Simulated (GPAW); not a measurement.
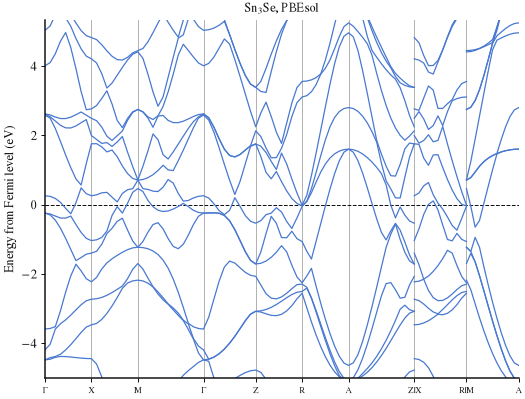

Band structure. Energies are counted from the Fermi level.

Question: What lattice type does the k path imply?

Answer: A primitive tetragonal lattice: the path Γ–X–M–Γ–Z–R–A–Z|X–R|M–A runs through the special points of its Brillouin zone.

The GPAW input:

```python
from ase import Atoms
from ase.dft.bandgap import bandgap
from ase.io import write
from ase.units import GPa
from gpaw import GPAW, PW, setup_paths

setup_paths.insert(0, '.')

atoms = Atoms(['Sn', 'Sn', 'Sn', 'Se'],
              cell=[[4.93155416, 0.0, 0.0],
                    [0.0, 4.93155416, 0.0],
                    [0.0, 0.0, 4.3841336908]],
              scaled_positions=[[0.5, 0.5, 0.0],
                                [0.5, 0.0, 0.5],
                                [0.0, 0.5, 0.5],
                                [0.0, 0.0, 0.0]],
              pbc=True)

calc = GPAW(mode=PW(600),
            xc='PBEsol',
            kpts={'size': (5, 5, 5), 'gamma': True},
            occupations={'name': 'fermi-dirac', 'width': 0.05},
            nbands=38,
            convergence={'density': 1e-05, 'energy': 1e-05},
            maxiter=150,
            txt='gpaw.txt')
atoms.calc = calc
energy = atoms.get_potential_energy()
forces = atoms.get_forces()
stress = atoms.get_stress()
calc.write('gs.gpw')
write('result.traj', atoms)
print(f'Energy: {energy:.6f} eV')
print('Forces (eV/A):')
print(forces.round(4))
print('Stress (GPa):', (stress / GPa).round(3))
print('Fermi level:', round(calc.get_fermi_level(), 4), 'eV')
print(f'Gap: {bandgap(calc)[0]:.4f} eV, direct: {bandgap(calc, direct=True)[0]:.4f} eV')

path = atoms.cell.bandpath('GXMGZRAZ,XR,MA', npoints=100, eps=1e-4)
bs_calc = calc.fixed_density(kpts=path, symmetry='off', nbands=59,
                             convergence={'bands': 'CBM+6.0', 'eigenstates': 1e-6}, txt='bands.txt')
bs = bs_calc.band_structure()
bs.write('bs.json')
print(f'Gap on the path: {bandgap(bs_calc)[0]:.4f} eV')
```

System: Sn3Se, space group P4/mmm, 4 atoms in the cell.

Computed with GPAW 26.7.0: PBEsol, PAW data sets generated in the run's folder for this functional, no spin polarisation, no spin-orbit coupling, 5×5×5 k mesh, 600 eV cutoff, Fermi-Dirac smearing of 0.05 eV.

Question: Does this material conduct, going by its bands?

Answer: A metal: bands cross the Fermi level along this path.

Question: Which levels at Z lie nearest to the Fermi level?

Answer: At Z the nearest levels lie 0.54 eV below and 1.75 eV above the Fermi level.

Spin-orbit coupling is left out, which matters for Sn and Se. The k mesh is thin for a metal, so its Fermi level is uncertain. The cell is under a strain of +4 % (tetragonal). The cell comes from a database of computed structures, and whether it is the stable form of this composition wasn't checked. Bands are joined in order of energy, so crossings between the computed points show as kinks or gaps.

Timing: the PBEsol band structure behind this (4 atoms in its input) needed 4.1 min (wall time) on one thread of Arm Neoverse V1. The host was shared, so the time is rough.
